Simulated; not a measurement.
# AlHO₂ (singlet): PBE, r2SCAN, PBE0, B3LYP, wB97M-V, HSE06, B2PLYP, RKS PBE0 over vertical spin and charge gaps and displaced geometries, cc-pVDZ, part 2 of 3

Gaussian basis; cc-pVDZ, all electrons in the functionals, frozen cores in the correlation of double hybrids and RPA. Earlier steps stand in the parts before.

**13. PBE0, displaced geometry v2**

in.yaml

```yaml
crystal:
  periodic: [false, false, false]
  atoms:
    - {symbol: Al, position_ang: [0.067598, 0.148566, 1.188160]}
    - {symbol: O, position_ang: [-0.097276, -0.199498, -0.434295]}
    - {symbol: O, position_ang: [-0.020656, 0.023994, -1.705914]}
    - {symbol: H, position_ang: [0.062453, -1.191114, 2.166472]}
basis:
  gaussian: {orbitals: cc-pVDZ}
magnetization: {spin_polarized: true, initial_magnetization: 0}
hamiltonian: {xc: {name: PBE0}}
output: {forces: true, orbitals: {seedname: orbitals}}
```

Run with:

```
> dft run in.yaml --threads 1 --pin off --events-out ev --progress --plain --max-ram 2393MiB
```

Standard output:

```text
Functional definition: PBE0
  name "PBE0"
  cite "Adamo & Barone, J. Chem. Phys. 110, 6158 (1999) doi:10.1063/1.478522"
  cite "Perdew, Burke & Ernzerhof, Phys. Rev. Lett. 77, 3865 (1996) doi:10.1103/PhysRevLett.77.3865"
  parent pbe
  parameter a = 0.25
  parameter kappa = 0.804
  parameter beta = 0.06672455060314922
  exchange = (1 - a)*pbe_x(kappa = kappa, mu = beta*pi^2/3) + a*exact_x
  correlation = pbe_c(beta = beta)
484 factors; integrals over basis functions are off by at most 1.1e-3 eV
mean field evaluation 1: about -10685.1807 eV, gradient 3.9e1 eV
mean field evaluation 2: about -10536.4455 eV, gradient 1.5e2 eV
mean field evaluation 4: about -10692.2928 eV, gradient 2.5e1 eV
mean field evaluation 8: about -10694.8609 eV, gradient 6.9e-2 eV
mean field evaluation 16: about -10694.9472 eV, gradient 7.1e-4 eV
mean field evaluation 32: about -10695.5593 eV, gradient 4.0e-3 eV
mean field evaluation 64: about -10695.5592 eV, gradient 1.5e-2 eV
mean field -10695.55932811 eV, -393.0545555976 hartree, gradient 1.2e-6 eV, S^2 0.838304; 6 other end points of the search recorded, 0 dependent functions left out
the calculation of the forces begins
reference -10695.55935428 eV, -393.0545565592 hartree; 15, 15 occupied and 36, 36 virtual orbitals, 484 factors
Total energy: -10695.55935428 eV, -393.0545565592 hartree
Atom 0 at     0.067598     0.148566     1.188160 Å, force     0.214439     0.127052     2.481334 eV/Å
Atom 1 at    -0.097276    -0.199498    -0.434295 Å, force    -0.113188    -0.564064    -2.229588 eV/Å
Atom 2 at    -0.020656     0.023994    -1.705914 Å, force    -0.070257     0.012995     0.147383 eV/Å
Atom 3 at     0.062453    -1.191114     2.166472 Å, force    -0.030994     0.424018    -0.399128 eV/Å
Dipole moment:     0.049526     0.150674     0.471645 e Å
```

Wall time 7.5 s (1 thread of Arm Neoverse V2, shared host).

From the report: ⟨S²⟩ of the determinant 0.838 (pure singlet: 0.00). The determinant is far from a pure spin state, so its energy mixes those of several spin states (harmless only where they are near-degenerate, as at dissociation).

From charge 0, singlet: +2.7 kJ/mol.

Orbitals, density, ELF and potential are computed afterwards from the orbital file.

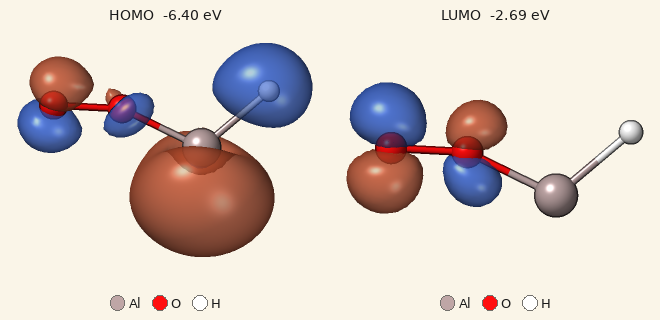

Frontier orbitals at PBE0/cc-pVDZ (alpha spin); each surface holds 70 % of the orbital's density, blue and red mark the sign.

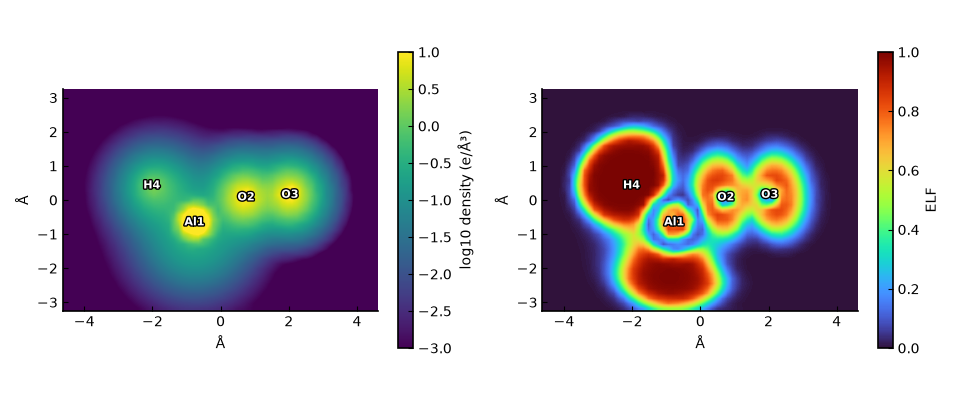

Density (left) and ELF (right) in a plane through or near 4 of the atoms.

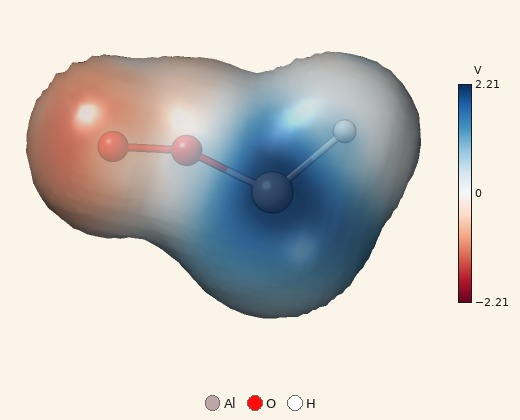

Electrostatic potential on the surface of density 0.002 e/bohr³; red is low, blue high. It runs from -1.19 V near O3 to 2.21 V near Al1.

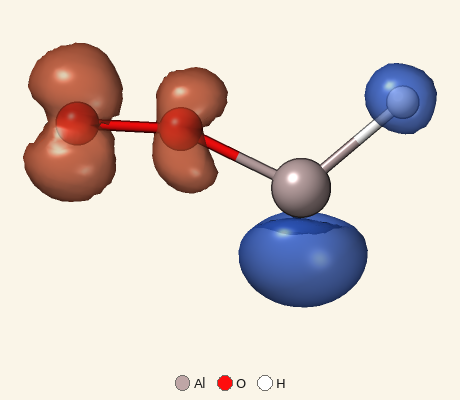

Spin density at ±0.08 e/Å³ (alpha excess blue, beta excess red).

**14. B3LYP, charge 0, singlet**

in.yaml

```yaml
crystal:
  periodic: [false, false, false]
  atoms:
    - {symbol: Al, position_ang: [0.000000, 0.143052, 1.192526]}
    - {symbol: O, position_ang: [0.000000, -0.213386, -0.441523]}
    - {symbol: O, position_ang: [0.000000, 0.042530, -1.704961]}
    - {symbol: H, position_ang: [0.000000, -1.117308, 2.149210]}
basis:
  gaussian: {orbitals: cc-pVDZ}
magnetization: {spin_polarized: true, initial_magnetization: 0}
hamiltonian: {xc: {name: B3LYP}}
```

Launched as before.

Standard output, cut to the lines that bear on the results:

```text
Functional definition: B3LYP
  name "B3LYP"
  cite "Stephens, Devlin, Chabalowski & Frisch, J. Phys. Chem. 98, 11623 (1994) doi:10.1021/j100096a001"
  cite "Becke, Phys. Rev. A 38, 3098 (1988) doi:10.1103/PhysRevA.38.3098"
  cite "Lee, Yang & Parr, Phys. Rev. B 37, 785 (1988) doi:10.1103/PhysRevB.37.785"
  cite "Vosko, Wilk & Nusair, Can. J. Phys. 58, 1200 (1980) doi:10.1139/p80-159"
[...]
484 factors; integrals over basis functions are off by at most 1.1e-3 eV
[...]
mean field -10703.58829102 eV, -393.3496145423 hartree, gradient 1.1e-5 eV, S^2 0.777333; 5 other end points of the search recorded, 0 dependent functions left out
reference -10703.58849179 eV, -393.3496219205 hartree; 15, 15 occupied and 36, 36 virtual orbitals, 484 factors
Total energy: -10703.58849179 eV, -393.3496219205 hartree
```

Wall time 6 s (1 thread of Arm Neoverse V2, shared host).

From the report: ⟨S²⟩ of the determinant 0.777 (pure singlet: 0.00). The determinant is far from a pure spin state, so its energy mixes those of several spin states (harmless only where they are near-degenerate, as at dissociation).

**15. B3LYP, charge 1, doublet**

in.yaml: that of step 14 with these lines changed.

```diff
@@ -9,3 +9,4 @@
   gaussian: {orbitals: cc-pVDZ}
-magnetization: {spin_polarized: true, initial_magnetization: 0}
+total_charge: 1
+magnetization: {spin_polarized: true, initial_magnetization: 1}
 hamiltonian: {xc: {name: B3LYP}}
```

Same command.

Standard output, cut to the lines that bear on the results:

```text
Functional definition: B3LYP
  name "B3LYP"
  cite "Stephens, Devlin, Chabalowski & Frisch, J. Phys. Chem. 98, 11623 (1994) doi:10.1021/j100096a001"
  cite "Becke, Phys. Rev. A 38, 3098 (1988) doi:10.1103/PhysRevA.38.3098"
  cite "Lee, Yang & Parr, Phys. Rev. B 37, 785 (1988) doi:10.1103/PhysRevB.37.785"
  cite "Vosko, Wilk & Nusair, Can. J. Phys. 58, 1200 (1980) doi:10.1139/p80-159"
[...]
484 factors; integrals over basis functions are off by at most 1.1e-3 eV
[...]
mean field -10695.33034771 eV, -393.0461407232 hartree, gradient 1.1e-5 eV, S^2 0.848414; 5 other end points of the search recorded, 0 dependent functions left out
reference -10695.33054732 eV, -393.0461480587 hartree; 15, 14 occupied and 36, 37 virtual orbitals, 484 factors
Total energy: -10695.33054732 eV, -393.0461480587 hartree
```

It took 4.5 s on 1 thread of Arm Neoverse V2, shared host.

From the report: ⟨S²⟩ of the determinant 0.848 (pure doublet: 0.75).

From charge 0, singlet: +796.8 kJ/mol.

**16. B3LYP, displaced geometry v1**

in.yaml

```yaml
crystal:
  periodic: [false, false, false]
  atoms:
    - {symbol: Al, position_ang: [-0.011413, 0.136175, 1.210243]}
    - {symbol: O, position_ang: [-0.012246, -0.236406, -0.434959]}
    - {symbol: O, position_ang: [0.035718, 0.078820, -1.741010]}
    - {symbol: H, position_ang: [-0.067059, -1.143832, 2.142963]}
basis:
  gaussian: {orbitals: cc-pVDZ}
magnetization: {spin_polarized: true, initial_magnetization: 0}
hamiltonian: {xc: {name: B3LYP}}
```

Same command.

Standard output, cut to the lines that bear on the results:

```text
Functional definition: B3LYP
  name "B3LYP"
  cite "Stephens, Devlin, Chabalowski & Frisch, J. Phys. Chem. 98, 11623 (1994) doi:10.1021/j100096a001"
  cite "Becke, Phys. Rev. A 38, 3098 (1988) doi:10.1103/PhysRevA.38.3098"
  cite "Lee, Yang & Parr, Phys. Rev. B 37, 785 (1988) doi:10.1103/PhysRevB.37.785"
  cite "Vosko, Wilk & Nusair, Can. J. Phys. 58, 1200 (1980) doi:10.1139/p80-159"
[...]
485 factors; integrals over basis functions are off by at most 1.2e-3 eV
[...]
mean field -10703.59952542 eV, -393.3500273988 hartree, gradient 1.1e-5 eV, S^2 0.789606; 6 other end points of the search recorded, 0 dependent functions left out
reference -10703.59972575 eV, -393.3500347607 hartree; 15, 15 occupied and 36, 36 virtual orbitals, 485 factors
Total energy: -10703.59972575 eV, -393.3500347607 hartree
```

It took 4.3 s on 1 thread of Arm Neoverse V2, shared host.

From the report: ⟨S²⟩ of the determinant 0.790 (pure singlet: 0.00). The determinant is far from a pure spin state, so its energy mixes those of several spin states (harmless only where they are near-degenerate, as at dissociation).

From charge 0, singlet: -1.1 kJ/mol.

**17. B3LYP, displaced geometry v2**

in.yaml

```yaml
crystal:
  periodic: [false, false, false]
  atoms:
    - {symbol: Al, position_ang: [0.067598, 0.148566, 1.188160]}
    - {symbol: O, position_ang: [-0.097276, -0.199498, -0.434295]}
    - {symbol: O, position_ang: [-0.020656, 0.023994, -1.705914]}
    - {symbol: H, position_ang: [0.062453, -1.191114, 2.166472]}
basis:
  gaussian: {orbitals: cc-pVDZ}
magnetization: {spin_polarized: true, initial_magnetization: 0}
hamiltonian: {xc: {name: B3LYP}}
```

Same command.

Standard output, cut to the lines that bear on the results:

```text
Functional definition: B3LYP
  name "B3LYP"
  cite "Stephens, Devlin, Chabalowski & Frisch, J. Phys. Chem. 98, 11623 (1994) doi:10.1021/j100096a001"
  cite "Becke, Phys. Rev. A 38, 3098 (1988) doi:10.1103/PhysRevA.38.3098"
  cite "Lee, Yang & Parr, Phys. Rev. B 37, 785 (1988) doi:10.1103/PhysRevB.37.785"
  cite "Vosko, Wilk & Nusair, Can. J. Phys. 58, 1200 (1980) doi:10.1139/p80-159"
[...]
484 factors; integrals over basis functions are off by at most 1.1e-3 eV
[...]
mean field -10703.56101514 eV, -393.3486121722 hartree, gradient 4.4e-6 eV, S^2 0.786749; 6 other end points of the search recorded, 0 dependent functions left out
reference -10703.56121590 eV, -393.3486195500 hartree; 15, 15 occupied and 36, 36 virtual orbitals, 484 factors
Total energy: -10703.56121590 eV, -393.3486195500 hartree
```

Wall time 6 s (1 thread of Arm Neoverse V2, shared host).

From the report: ⟨S²⟩ of the determinant 0.787 (pure singlet: 0.00). The determinant is far from a pure spin state, so its energy mixes those of several spin states (harmless only where they are near-degenerate, as at dissociation).

From charge 0, singlet: +2.6 kJ/mol.

**18. wB97M-V, charge 0, singlet**

in.yaml

```yaml
crystal:
  periodic: [false, false, false]
  atoms:
    - {symbol: Al, position_ang: [0.000000, 0.143052, 1.192526]}
    - {symbol: O, position_ang: [0.000000, -0.213386, -0.441523]}
    - {symbol: O, position_ang: [0.000000, 0.042530, -1.704961]}
    - {symbol: H, position_ang: [0.000000, -1.117308, 2.149210]}
basis:
  gaussian: {orbitals: cc-pVDZ}
magnetization: {spin_polarized: true, initial_magnetization: 0}
hamiltonian: {xc: {name: wB97M-V}}
output: {orbitals: {seedname: orbitals}}
```

The command is unchanged.

Standard output, cut to the lines that bear on the results:

```text
Functional definition: wB97M-V
  name "wB97M-V"
  cite "Mardirossian & Head-Gordon, J. Chem. Phys. 144, 214110 (2016) doi:10.1063/1.4952647"
  cite "Becke, J. Chem. Phys. 107, 8554 (1997) doi:10.1063/1.475007"
  cite "Vydrov & Van Voorhis, J. Chem. Phys. 133, 244103 (2010) doi:10.1063/1.3521275"
  # Of w^i u^j: cxij and so on, Table III.
[...]
  gx(w, u) = 1 - cx + cx01*u + cx10*w
[...]
484 factors; integrals over basis functions are off by at most 1.1e-3 eV
136 factors; integrals over basis functions are off by at most 1.3e-5 eV
[...]
mean field -10701.28638161 eV, -393.2650209318 hartree, gradient 1.3e-5 eV, S^2 0.856335; 6 other end points of the search recorded, 0 dependent functions left out
reference -10701.28641941 eV, -393.2650223208 hartree; 15, 15 occupied and 36, 36 virtual orbitals, 484 factors
Total energy: -10701.28641941 eV, -393.2650223208 hartree
```

It took 27 s on 1 thread of Arm Neoverse V2, shared host.

From the report: ⟨S²⟩ of the determinant 0.856 (pure singlet: 0.00). The determinant is far from a pure spin state, so its energy mixes those of several spin states (harmless only where they are near-degenerate, as at dissociation).

**19. wB97M-V, charge 1, doublet**

in.yaml: that of step 18 with these lines changed.

```diff
@@ -9,3 +9,4 @@
   gaussian: {orbitals: cc-pVDZ}
-magnetization: {spin_polarized: true, initial_magnetization: 0}
+total_charge: 1
+magnetization: {spin_polarized: true, initial_magnetization: 1}
 hamiltonian: {xc: {name: wB97M-V}}
```

Launched as before.

Standard output, cut to the lines that bear on the results:

```text
Functional definition: wB97M-V
  name "wB97M-V"
  cite "Mardirossian & Head-Gordon, J. Chem. Phys. 144, 214110 (2016) doi:10.1063/1.4952647"
  cite "Becke, J. Chem. Phys. 107, 8554 (1997) doi:10.1063/1.475007"
  cite "Vydrov & Van Voorhis, J. Chem. Phys. 133, 244103 (2010) doi:10.1063/1.3521275"
  # Of w^i u^j: cxij and so on, Table III.
[...]
  gx(w, u) = 1 - cx + cx01*u + cx10*w
[...]
484 factors; integrals over basis functions are off by at most 1.1e-3 eV
136 factors; integrals over basis functions are off by at most 1.3e-5 eV
[...]
mean field -10693.14739836 eV, -392.9659188141 hartree, gradient 1.2e-5 eV, S^2 0.775211; 5 other end points of the search recorded, 0 dependent functions left out
reference -10693.14743891 eV, -392.9659203042 hartree; 15, 14 occupied and 36, 37 virtual orbitals, 484 factors
Total energy: -10693.14743891 eV, -392.9659203042 hartree
```

Wall time 21 s (1 thread of Arm Neoverse V2, shared host).

From the report: ⟨S²⟩ of the determinant 0.775 (pure doublet: 0.75).

From charge 0, singlet: +785.3 kJ/mol.

**20. wB97M-V, displaced geometry v1**

in.yaml

```yaml
crystal:
  periodic: [false, false, false]
  atoms:
    - {symbol: Al, position_ang: [-0.011413, 0.136175, 1.210243]}
    - {symbol: O, position_ang: [-0.012246, -0.236406, -0.434959]}
    - {symbol: O, position_ang: [0.035718, 0.078820, -1.741010]}
    - {symbol: H, position_ang: [-0.067059, -1.143832, 2.142963]}
basis:
  gaussian: {orbitals: cc-pVDZ}
magnetization: {spin_polarized: true, initial_magnetization: 0}
hamiltonian: {xc: {name: wB97M-V}}
output: {forces: true, orbitals: {seedname: orbitals}}
```

Same command.

Standard output:

```text
Functional definition: wB97M-V
  name "wB97M-V"
  cite "Mardirossian & Head-Gordon, J. Chem. Phys. 144, 214110 (2016) doi:10.1063/1.4952647"
  cite "Becke, J. Chem. Phys. 107, 8554 (1997) doi:10.1063/1.475007"
  cite "Vydrov & Van Voorhis, J. Chem. Phys. 133, 244103 (2010) doi:10.1063/1.3521275"
  # Of w^i u^j: cxij and so on, Table III.
  parameter omega = 0.3/bohr
  parameter cx = 0.15
  parameter cx01 = 1.007
  parameter cx10 = 0.259
  parameter css00 = 0.443
  parameter css04 = -1.437
  parameter css10 = -4.535
  parameter css20 = -3.390
  parameter css43 = 4.278
  parameter cos00 = 1.000
  parameter cos10 = 1.358
  parameter cos20 = 2.924
  parameter cos21 = -8.812
  parameter cos60 = -1.390
  parameter cos61 = 9.142
  parameter b = 6.0
  parameter c = 0.01
  gx(w, u) = 1 - cx + cx01*u + cx10*w
  gss(w, u) = css00 + css04*u^4 + css10*w + css20*w^2 + css43*w^4*u^3
  gos(w, u) = cos00 + cos10*w + (cos20 + cos21*u)*w^2 + (cos60 + cos61*u)*w^6
  exchange = spin_sum(e_x_unif_sr(omega)*gx(b97_w, b97_u_x)) + cx*exact_x_sr(omega) + exact_x_lr(omega)
  correlation = spin_sum(e_c_pw_mod_same_spin*gss(b97_w, b97_u_same))
      + integral(e_c_pw_mod_opposite_spin*gos(b97_w_opposite, b97_u_opposite)) + vv10(b, c)
485 factors; integrals over basis functions are off by at most 1.2e-3 eV
136 factors; integrals over basis functions are off by at most 1.4e-5 eV
mean field evaluation 1: about -10692.0156 eV, gradient 3.6e1 eV
mean field evaluation 2: about -10585.1666 eV, gradient 1.2e2 eV
mean field evaluation 4: about -10700.0778 eV, gradient 9.3e0 eV
mean field evaluation 8: about -10700.4850 eV, gradient 8.4e-1 eV
mean field evaluation 16: about -10700.5396 eV, gradient 2.7e-3 eV
mean field evaluation 32: about -10700.5371 eV, gradient 1.3e0 eV
mean field evaluation 64: about -10701.2806 eV, gradient 1.2e-1 eV
mean field evaluation 96: about -10701.2727 eV, gradient 1.2e0 eV
mean field -10701.28104664 eV, -393.2648248754 hartree, gradient 4.4e-6 eV, S^2 0.868575; 6 other end points of the search recorded, 0 dependent functions left out
the calculation of the forces begins
reference -10701.28108448 eV, -393.2648262657 hartree; 15, 15 occupied and 36, 36 virtual orbitals, 485 factors
Total energy: -10701.28108448 eV, -393.2648262657 hartree
Atom 0 at    -0.011413     0.136175     1.210243 Å, force     0.017081     0.735122     1.551965 eV/Å
Atom 1 at    -0.012246    -0.236406    -0.434959 Å, force     0.060371    -0.169290    -3.401819 eV/Å
Atom 2 at     0.035718     0.078820    -1.741010 Å, force    -0.066398    -0.351867     1.813899 eV/Å
Atom 3 at    -0.067059    -1.143832     2.142963 Å, force    -0.011054    -0.213965     0.035955 eV/Å
Dipole moment:     0.001882     0.160397     0.502446 e Å
```

It took 29 s on 1 thread of Arm Neoverse V2, shared host.

From the report: ⟨S²⟩ of the determinant 0.869 (pure singlet: 0.00). The determinant is far from a pure spin state, so its energy mixes those of several spin states (harmless only where they are near-degenerate, as at dissociation).

From charge 0, singlet: +0.5 kJ/mol.

**21. wB97M-V, displaced geometry v2**

in.yaml

```yaml
crystal:
  periodic: [false, false, false]
  atoms:
    - {symbol: Al, position_ang: [0.067598, 0.148566, 1.188160]}
    - {symbol: O, position_ang: [-0.097276, -0.199498, -0.434295]}
    - {symbol: O, position_ang: [-0.020656, 0.023994, -1.705914]}
    - {symbol: H, position_ang: [0.062453, -1.191114, 2.166472]}
basis:
  gaussian: {orbitals: cc-pVDZ}
magnetization: {spin_polarized: true, initial_magnetization: 0}
hamiltonian: {xc: {name: wB97M-V}}
output: {forces: true, orbitals: {seedname: orbitals}}
```

Launched as before.

Standard output:

```text
Functional definition: wB97M-V
  name "wB97M-V"
  cite "Mardirossian & Head-Gordon, J. Chem. Phys. 144, 214110 (2016) doi:10.1063/1.4952647"
  cite "Becke, J. Chem. Phys. 107, 8554 (1997) doi:10.1063/1.475007"
  cite "Vydrov & Van Voorhis, J. Chem. Phys. 133, 244103 (2010) doi:10.1063/1.3521275"
  # Of w^i u^j: cxij and so on, Table III.
  parameter omega = 0.3/bohr
  parameter cx = 0.15
  parameter cx01 = 1.007
  parameter cx10 = 0.259
  parameter css00 = 0.443
  parameter css04 = -1.437
  parameter css10 = -4.535
  parameter css20 = -3.390
  parameter css43 = 4.278
  parameter cos00 = 1.000
  parameter cos10 = 1.358
  parameter cos20 = 2.924
  parameter cos21 = -8.812
  parameter cos60 = -1.390
  parameter cos61 = 9.142
  parameter b = 6.0
  parameter c = 0.01
  gx(w, u) = 1 - cx + cx01*u + cx10*w
  gss(w, u) = css00 + css04*u^4 + css10*w + css20*w^2 + css43*w^4*u^3
  gos(w, u) = cos00 + cos10*w + (cos20 + cos21*u)*w^2 + (cos60 + cos61*u)*w^6
  exchange = spin_sum(e_x_unif_sr(omega)*gx(b97_w, b97_u_x)) + cx*exact_x_sr(omega) + exact_x_lr(omega)
  correlation = spin_sum(e_c_pw_mod_same_spin*gss(b97_w, b97_u_same))
      + integral(e_c_pw_mod_opposite_spin*gos(b97_w_opposite, b97_u_opposite)) + vv10(b, c)
484 factors; integrals over basis functions are off by at most 1.1e-3 eV
136 factors; integrals over basis functions are off by at most 1.3e-5 eV
mean field evaluation 1: about -10691.7835 eV, gradient 3.6e1 eV
mean field evaluation 2: about -10590.5151 eV, gradient 1.2e2 eV
mean field evaluation 4: about -10699.9741 eV, gradient 1.1e1 eV
mean field evaluation 8: about -10700.4734 eV, gradient 4.3e-1 eV
mean field evaluation 16: about -10700.5271 eV, gradient 1.0e-2 eV
mean field evaluation 32: about -10700.5285 eV, gradient 1.3e0 eV
mean field evaluation 64: about -10701.2576 eV, gradient 2.3e-2 eV
mean field -10701.25809431 eV, -393.2639813927 hartree, gradient 5.8e-7 eV, S^2 0.863859; 6 other end points of the search recorded, 0 dependent functions left out
the calculation of the forces begins
reference -10701.25813200 eV, -393.2639827776 hartree; 15, 15 occupied and 36, 36 virtual orbitals, 484 factors
Total energy: -10701.25813200 eV, -393.2639827776 hartree
Atom 0 at     0.067598     0.148566     1.188160 Å, force     0.234971     0.168543     2.608487 eV/Å
Atom 1 at    -0.097276    -0.199498    -0.434295 Å, force    -0.177393    -0.713387    -1.864530 eV/Å
Atom 2 at    -0.020656     0.023994    -1.705914 Å, force    -0.027073     0.106264    -0.301758 eV/Å
Atom 3 at     0.062453    -1.191114     2.166472 Å, force    -0.030506     0.438581    -0.442200 eV/Å
Dipole moment:     0.048952     0.164025     0.463542 e Å
```

Run time: 34 s. Hardware: 1 thread of Arm Neoverse V2, shared host.

From the report: ⟨S²⟩ of the determinant 0.864 (pure singlet: 0.00). The determinant is far from a pure spin state, so its energy mixes those of several spin states (harmless only where they are near-degenerate, as at dissociation).

From charge 0, singlet: +2.7 kJ/mol.

**22. HSE06, charge 0, singlet**

in.yaml

```yaml
crystal:
  periodic: [false, false, false]
  atoms:
    - {symbol: Al, position_ang: [0.000000, 0.143052, 1.192526]}
    - {symbol: O, position_ang: [0.000000, -0.213386, -0.441523]}
    - {symbol: O, position_ang: [0.000000, 0.042530, -1.704961]}
    - {symbol: H, position_ang: [0.000000, -1.117308, 2.149210]}
basis:
  gaussian: {orbitals: cc-pVDZ}
magnetization: {spin_polarized: true, initial_magnetization: 0}
hamiltonian: {xc: {name: HSE06}}
```

Launched as before.

Standard output, cut to the lines that bear on the results:

```text
Functional definition: HSE06
  name "HSE06"
  cite "Heyd, Scuseria & Ernzerhof, J. Chem. Phys. 118, 8207 (2003) doi:10.1063/1.1564060"
  cite "Krukau, Vydrov, Izmaylov & Scuseria, J. Chem. Phys. 125, 224106 (2006) doi:10.1063/1.2404663"
  cite "Heyd & Scuseria, J. Chem. Phys. 120, 7274 (2004) doi:10.1063/1.1668634"
  cite "Ernzerhof & Perdew, J. Chem. Phys. 109, 3313 (1998) doi:10.1063/1.476928"
[...]
484 factors; integrals over basis functions are off by at most 1.1e-3 eV
51 factors; integrals over basis functions are off by at most 1.2e-6 eV
[...]
mean field -10695.25955463 eV, -393.0435391253 hartree, gradient 2.6e-6 eV, S^2 0.823638; 5 other end points of the search recorded, 0 dependent functions left out
reference -10695.25958968 eV, -393.0435404134 hartree; 15, 15 occupied and 36, 36 virtual orbitals, 484 factors
Total energy: -10695.25958968 eV, -393.0435404134 hartree
```

Wall time 6.5 s (1 thread of Arm Neoverse V2, shared host).

From the report: ⟨S²⟩ of the determinant 0.824 (pure singlet: 0.00). The determinant is far from a pure spin state, so its energy mixes those of several spin states (harmless only where they are near-degenerate, as at dissociation).

(Continued in part 3 of 3.)
